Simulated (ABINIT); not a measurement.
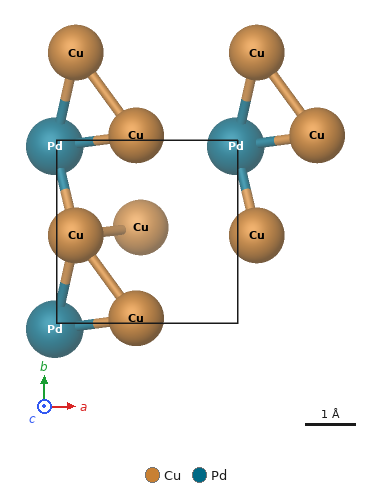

*The structure as given in the input (ball-and-stick view of the cell of the calculation, set on other vectors, along the c axis; bonded neighbours outside the cell are drawn too). An atom can appear more than once, as a periodic image.*

## Run report: Cu3Pd, positron calculation (part 1 of 2)

System: Cu3Pd (P1, 4 atoms in the cell).
Method: Kohn-Sham DFT of a periodic cell, LDA, JTH PAW LDA v2.0, no spin polarisation (ABINIT 10.8.3).

The structure derives from an entry of the Crystallography Open Database.

### Input file
```
# Datasets
ndtset 2

# Pseudopotentials
pp_dirpath "./"
pseudos "Cu.LDA_PW-JTH.xml, Pd.LDA_PW-JTH.xml"

# Structure
acell 3.697 3.697 3.659 Angstrom
rprim
     1.0000000000     0.0000000000     0.0000000000
     0.0000000000     1.0000000000     0.0000000000
     0.0000000000     0.0000000000     1.0000000000
ntypat 2
znucl 29 46
natom 4
typat 1 1 1 2
chkprim 0
chksymtnons 0
tolsym 1.0e-6
xred
   0.0274983300   0.4466354100   0.4396881200
   0.5240166900   0.0143972100   0.4645312800
   0.4804877500   0.4086474900   0.1060246900
   0.9679972300   0.1303198900   0.9897559100

# Plane-wave basis
ecut 22.0
pawecutdg 44.0
pawovlp 30

# Exchange and correlation
ixc 7

# SCF cycle
nstep 80

# Output
iomode 3
prteig 0
prtebands 0
prtwf 0

# Dataset 1: electrons
kptopt1 1
ngkpt1 5 5 5
nshiftk1 1
shiftk1 0.0 0.0 0.0
nband1 45
occopt1 3
tsmear1 0.1 eV
tolvrs1 1.0e-10
prtden1 1

# Dataset 2: positron in the electrons' density
positron2 1
ixcpositron2 1
getden2 1
kptopt2 0
nkpt2 1
kpt2 0.0 0.0 0.0
nband2 1
occopt2 2
occ2 1.0
posocc2 1.0
toldfe2 1.0e-7
nline2 10
nnsclo2 2
optforces2 0
optstress2 0
prtden2 0
```

Machine: 1 thread of Arm Neoverse V1, 24 GiB of memory available, shared host.

Command:
```bash
abinit run.abi > log 2>&1
```

### The program's output
```
.Version 10.8.3 of ABINIT
 DATASET    1 : space group P1 (#  1); Bravais aP (primitive triclinic)
================================================================================
 Values of the parameters that define the memory need for DATASET  1.
     intxc =       0    ionmov =       0      iscf =      17    lmnmax =      18
     lnmax =       6     mgfft =      30  mpssoang =       3    mqgrid =    3001
     natom =       4  nloc_mem =       2    nspden =       1   nspinor =       1
    nsppol =       1      nsym =       1    n1xccc =       1    ntypat =       2
    occopt =       3   xclevel =       1
       mpw =        1677          nfft =       27000          nkpt =          63
 PAW method is used; the additional fine FFT grid is defined by:
   mgfftf=        45    nfftf =     91125
================================================================================
================================================================================

 DATASET    2 : space group P1 (#  1); Bravais aP (primitive triclinic)
================================================================================
 Values of the parameters that define the memory need for DATASET  2.
     intxc =       0    ionmov =       0      iscf =      17    lmnmax =      18
     lnmax =       6     mgfft =      30  mpssoang =       3    mqgrid =    3001
     natom =       4  nloc_mem =       2    nspden =       1   nspinor =       1
    nsppol =       1      nsym =       1    n1xccc =       1    ntypat =       2
    occopt =       2   xclevel =       1
       mpw =         852          nfft =       27000          nkpt =           1
 PAW method is used; the additional fine FFT grid is defined by:
   mgfftf=        45    nfftf =     91125
================================================================================
================================================================================

--------------------------------------------------------------------------------
------------- Echo of variables that govern the present computation ------------
--------------------------------------------------------------------------------
 -outvars: echo values of preprocessed input variables --------
            acell      6.9863174875E+00  6.9863174875E+00  6.9145078947E+00 Bohr
              amu      6.35460000E+01  1.06420000E+02
          chkprim           0
      chksymtnons           0
             ecut      2.20000000E+01 Hartree
           getden1          0
           getden2          1
                       outvar_i_n : Printing only first  50 k-points.
              ixc           7
           jdtset        1    2
                       outvar_i_n : Printing only first  50 k-points.
           kptopt1          1
           kptopt2          0
         kptrlatt        5    0    0      0    5    0      0    0    5
          kptrlen1     3.45725395E+01
          kptrlen2     3.00000000E+01
            natom           4
            nband1         45
            nband2          1
           ndtset           2
            ngfft          30      30      30
          ngfftdg          45      45      45
             nkpt1         63
             nkpt2          1
            nline1          4
            nline2         10
           nnsclo1          0
           nnsclo2          2
            nstep          80
             nsym           1
           ntypat           2
                       prtocc : prtvol=0, do not print more k-points.
           occopt1          3
           occopt2          2
        optforces1          2
        optforces2          0
        optstress1          1
        optstress2          0
        pawecutdg      4.40000000E+01 Hartree
          pawovlp      3.0000000000E+01
         positron1          0
         positron2          1
           prtden1          1
           prtden2          0
        prtebands           0
           prteig           0
            prtwf           0
           shiftk1     0.00000000E+00  0.00000000E+00  0.00000000E+00
           shiftk2     5.00000000E-01  5.00000000E-01  5.00000000E-01
          spgroup           1
           toldfe1     0.00000000E+00 Hartree
           toldfe2     1.00000000E-07 Hartree
           tolsym      1.00000000E-06
           tolvrs1     1.00000000E-10
           tolvrs2     0.00000000E+00
           tsmear1     3.67493222E-03 Hartree
           tsmear2     1.00000000E-02 Hartree
            typat      1  1  1  2
           useylm           1
                       outvars : Printing only first  50 k-points.
           xangst      1.0166132601E-01  1.6512111108E+00  1.6088188311E+00
                       1.9372897029E+00  5.3226485370E-02  1.6997199535E+00
                       1.7763632117E+00  1.5107697705E+00  3.8794434071E-01
                       3.5786857593E+00  4.8179263333E-01  3.6215168747E+00
            xcart      1.9211206376E-01  3.1203367754E+00  3.0402269769E+00
                       3.6609469651E+00  1.0058347999E-01  3.2120052029E+00
                       3.3568399703E+00  2.8549411056E+00  7.3310855604E-01
                       6.7627359758E+00  9.1045612647E-01  6.8436750535E+00
             xred      2.7498330000E-02  4.4663541000E-01  4.3968812000E-01
                       5.2401669000E-01  1.4397210000E-02  4.6453128000E-01
                       4.8048775000E-01  4.0864749000E-01  1.0602469000E-01
                       9.6799723000E-01  1.3031989000E-01  9.8975591000E-01
            znucl       29.00000   46.00000

================================================================================

 chkinp: Checking input parameters for consistency, jdtset=   1.

 chkinp: Checking input parameters for consistency, jdtset=   2.

================================================================================
== DATASET  1 ==================================================================

--- !DatasetInfo
iteration_state: {dtset: 1, }
dimensions: {natom: 4, nkpt: 63, mband: 45, nsppol: 1, nspinor: 1, nspden: 1, mpw: 1677, }
cutoff_energies: {ecut:  22.0, pawecutdg:  44.0, }
electrons: {nelect:   7.50000000E+01, charge:   0.00000000E+00, occopt:   3.00000000E+00, tsmear:   3.67493222E-03, }
meta: {optdriver: 0, ionmov: 0, optcell: 0, iscf: 17, paral_kgb: 0, }
...

 Exchange-correlation functional for the present dataset will be:
  LDA: Perdew-Wang 92 LSD fit to Ceperley-Alder data - ixc=7
  J.P.Perdew and Y.Wang, PRB 45, 13244 (1992)

 Real(R)+Recip(G) space primitive vectors, cartesian coordinates (Bohr,Bohr^-1):
 R(1)=  6.9863175  0.0000000  0.0000000  G(1)=  0.1431369  0.0000000  0.0000000
 R(2)=  0.0000000  6.9863175  0.0000000  G(2)=  0.0000000  0.1431369  0.0000000
 R(3)=  0.0000000  0.0000000  6.9145079  G(3)=  0.0000000  0.0000000  0.1446235
 Unit cell volume ucvol=  3.3748767E+02 bohr^3
 Angles (23,13,12)=  9.00000000E+01  9.00000000E+01  9.00000000E+01 degrees

 Coarse grid specifications (used for wave-functions):

 getcut: wavevector=  0.0000  0.0000  0.0000  ngfft=  30  30  30
         ecut(hartree)=     22.000   => boxcut(ratio)=   2.03374

 Fine grid specifications (used for densities):

 getcut: wavevector=  0.0000  0.0000  0.0000  ngfft=  45  45  45
         ecut(hartree)=     44.000   => boxcut(ratio)=   2.10918

--- Pseudopotential description ------------------------------------------------
- pspini: atom type   1  psp file is ./Cu.LDA_PW-JTH.xml
 Pseudopotential format is: paw10
 basis_size (lnmax)=  6 (lmn_size= 18), orbitals=   0   0   1   1   2   2
 Spheres core radius: rc_sph= 2.00090475
 Shapefunction is SIN type: shapef(r)=[sin(pi*r/rshp)/(pi*r/rshp)]**2
 Radius for shape functions =  1.80603571
 Compensation charge density is not taken into account in XC energy/potential

- pspini: atom type   2  psp file is ./Pd.LDA_PW-JTH.xml
 Pseudopotential format is: paw10
 basis_size (lnmax)=  6 (lmn_size= 18), orbitals=   0   0   1   1   2   2
 Spheres core radius: rc_sph= 2.51164926
 Shapefunction is SIN type: shapef(r)=[sin(pi*r/rshp)/(pi*r/rshp)]**2
 Radius for shape functions =  2.51164926
 Compensation charge density is not taken into account in XC energy/potential

   1.15351870E+04                                ecore*ucvol(ha*bohr**3)
--------------------------------------------------------------------------------

================================================================================

--- !BeginCycle
iteration_state: {dtset: 1, }
solver: {iscf: 17, nstep: 80, nline: 4, wfoptalg: 10, }
tolerances: {tolvrs: 1.00E-10, }
...

     iter   Etot(hartree)      deltaE(h)  residm     nres2
 ETOT  1  -698.52689144302    -6.985E+02 6.984E+01 1.972E+02
 ETOT  2  -726.70537052192    -2.818E+01 3.501E-01 1.191E+03
 ETOT  3  -723.92217906457     2.783E+00 2.838E-01 1.572E+02
 ETOT  4  -723.53570341022     3.865E-01 1.425E-01 1.796E+02
 ETOT  5  -723.41440114302     1.213E-01 6.602E-02 6.478E+01
 ETOT  6  -723.33528612814     7.912E-02 3.665E-02 4.369E+01
 ETOT  7  -723.23817344303     9.711E-02 1.708E-02 8.470E+00
 ETOT  8  -723.24589637863    -7.723E-03 2.424E-02 3.779E+00
 ETOT  9  -723.25269244083    -6.796E-03 1.185E-02 5.248E+00
 ETOT 10  -723.23405010321     1.864E-02 1.280E-02 7.288E+00
 ETOT 11  -723.24803201062    -1.398E-02 3.905E-03 1.627E+01
 ETOT 12  -723.23944884367     8.583E-03 2.345E-03 9.310E+00
 ETOT 13  -723.22317177427     1.628E-02 4.755E-03 1.584E+00
 ETOT 14  -723.22569386063    -2.522E-03 1.320E-03 2.653E+00
 ETOT 15  -723.22341151396     2.282E-03 3.197E-04 7.036E-01
 ETOT 16  -723.22320088025     2.106E-04 8.026E-04 2.624E-01
 ETOT 17  -723.22314746809     5.341E-05 2.308E-04 7.080E-02
 ETOT 18  -723.22325184755    -1.044E-04 1.388E-04 4.779E-02
 ETOT 19  -723.22314894381     1.029E-04 2.023E-04 2.370E-02
 ETOT 20  -723.22315628897    -7.345E-06 9.448E-05 1.095E-03
 ETOT 21  -723.22316315411    -6.865E-06 1.252E-04 4.844E-04
 ETOT 22  -723.22316473840    -1.584E-06 4.853E-05 2.067E-04
 ETOT 23  -723.22316448899     2.494E-07 7.494E-05 1.293E-04
 ETOT 24  -723.22316476060    -2.716E-07 2.748E-05 7.857E-05
 ETOT 25  -723.22316478298    -2.239E-08 4.233E-05 4.220E-05
 ETOT 26  -723.22316476044     2.254E-08 1.591E-05 1.357E-05
 ETOT 27  -723.22316475929     1.154E-09 2.419E-05 2.973E-06
 ETOT 28  -723.22316476627    -6.978E-09 9.523E-06 1.399E-06
 ETOT 29  -723.22316476937    -3.100E-09 1.368E-05 3.803E-07
 ETOT 30  -723.22316477183    -2.466E-09 7.459E-06 5.328E-08
 ETOT 31  -723.22316477210    -2.645E-10 7.929E-06 3.949E-08
 ETOT 32  -723.22316477207     3.149E-11 5.832E-06 7.881E-09
 ETOT 33  -723.22316477207    -3.638E-12 4.560E-06 4.163E-09
 ETOT 34  -723.22316477207     2.274E-12 4.555E-06 2.090E-09
 ETOT 35  -723.22316477207    -5.343E-12 2.629E-06 3.533E-10
 ETOT 36  -723.22316477207     2.728E-12 3.556E-06 1.105E-10
 ETOT 37  -723.22316477208    -3.865E-12 1.514E-06 2.213E-10
 ETOT 38  -723.22316477207     1.023E-12 2.775E-06 7.580E-11

 At SCF step   38       nres2   =  7.58E-11 < tolvrs=  1.00E-10 =>converged.

 Cartesian components of stress tensor (hartree/bohr^3)
  sigma(1 1)= -1.63232215E-03  sigma(3 2)= -2.21548712E-04
  sigma(2 2)= -1.11669460E-03  sigma(3 1)=  1.97212437E-04
  sigma(3 3)= -1.78330959E-03  sigma(2 1)=  9.22797150E-05

--- !ResultsGS
iteration_state: {dtset: 1, }
comment   : Summary of ground state results
lattice_vectors:
- [  6.9863175,   0.0000000,   0.0000000, ]
- [  0.0000000,   6.9863175,   0.0000000, ]
- [  0.0000000,   0.0000000,   6.9145079, ]
lattice_lengths: [   6.98632,    6.98632,    6.91451, ]
lattice_angles: [ 90.000,  90.000,  90.000, ] # degrees, (23, 13, 12)
lattice_volume:   3.3748767E+02
convergence: {deltae:  1.023E-12, res2:  7.580E-11, residm:  2.775E-06, diffor: null, }
etotal    :  -7.23223165E+02
entropy   :   0.00000000E+00
fermie    :   3.12344583E-01
cartesian_stress_tensor: # hartree/bohr^3
- [ -1.63232215E-03,   9.22797150E-05,   1.97212437E-04, ]
- [  9.22797150E-05,  -1.11669460E-03,  -2.21548712E-04, ]
- [  1.97212437E-04,  -2.21548712E-04,  -1.78330959E-03, ]
pressure_GPa:   4.4449E+01
xred      :
- [  2.7498E-02,   4.4664E-01,   4.3969E-01, Cu]
- [  5.2402E-01,   1.4397E-02,   4.6453E-01, Cu]
- [  4.8049E-01,   4.0865E-01,   1.0602E-01, Cu]
- [  9.6800E-01,   1.3032E-01,   9.8976E-01, Pd]
cartesian_forces: # hartree/bohr
- [ -2.29483015E-02,   1.13844615E-01,   1.30695851E-01, ]
- [ -8.30913238E-03,  -8.85648660E-02,   7.93041201E-02, ]
- [  5.60368652E-03,   1.47615674E-01,  -8.28333008E-02, ]
- [  2.56537473E-02,  -1.72895423E-01,  -1.27166670E-01, ]
force_length_stats: {min:   1.19171811E-01, max:   2.16153427E-01, mean:   1.69881271E-01, }
...

 Integrated electronic density in atomic spheres:
 ------------------------------------------------
 Atom  Sphere_radius  Integrated_density
    1        2.00090         17.62642052
    2        2.00090         17.48458685
    3        2.00090         17.69512637
    4        2.51165         17.56721138

================================================================================

 ----iterations are completed or convergence reached----

 Mean square residual over all n,k,spin=   15.961E-10; max=  27.753E-07
 reduced coordinates (array xred) for    4 atoms
       0.027498330000      0.446635410000      0.439688120000
       0.524016690000      0.014397210000      0.464531280000
       0.480487750000      0.408647490000      0.106024690000
       0.967997230000      0.130319890000      0.989755910000
 rms dE/dt=  6.9638E-01; max dE/dt=  1.2081E+00; dE/dt below (all hartree)
    1       0.160597371034     -0.795199182578     -0.903253057978
    2       0.058323488046      0.618897716647     -0.547904528351
    3      -0.038875881901     -1.031134518895      0.573195948313
    4      -0.178951972383      1.208057762753      0.879739381328

 cartesian coordinates (angstrom) at end:
    1      0.10166132601000     1.65121111077000     1.60881883108000
    2      1.93728970293000     0.05322648537000     1.69971995352000
    3      1.77636321175000     1.51076977053000     0.38794434071000
    4      3.57868575931000     0.48179263333000     3.62151687469000
```

The ABINIT run behind this (4 atoms in its input) took 9.2 min of wall time on one thread of Arm Neoverse V1. The machine was shared with other jobs, which can slow a run.
